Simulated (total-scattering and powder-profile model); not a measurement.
# A simulated diffractometer scan of BaCoO₃

BaCoO₃ (space group P6₃/mmc, No. 194); a = 5.590 Å and c = 4.820 Å. The scan is simulated, not measured: kinematic lines for Mo Kα₁ and Kα₂ radiation, an instrument's peak width, crystallites of 40 nm and a microstrain of 0.02 %, a background and counting noise; each point is the mean of five steps.

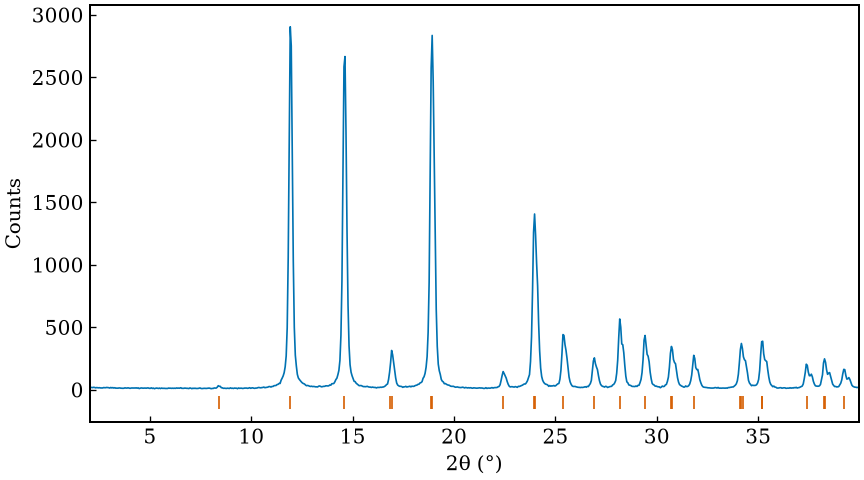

The ticks mark the lines that reach 0.4 % of the strongest. Of the 23 that reach 3 % of the strongest, 17 form maxima of their own and six merge with neighbours. The highest peak, at 11.94°, is (101) with d = 3.416 Å. Kα₂ sets a second peak of half the height beside each line, 0.25° higher for (410) at 39.2°, where the two part.
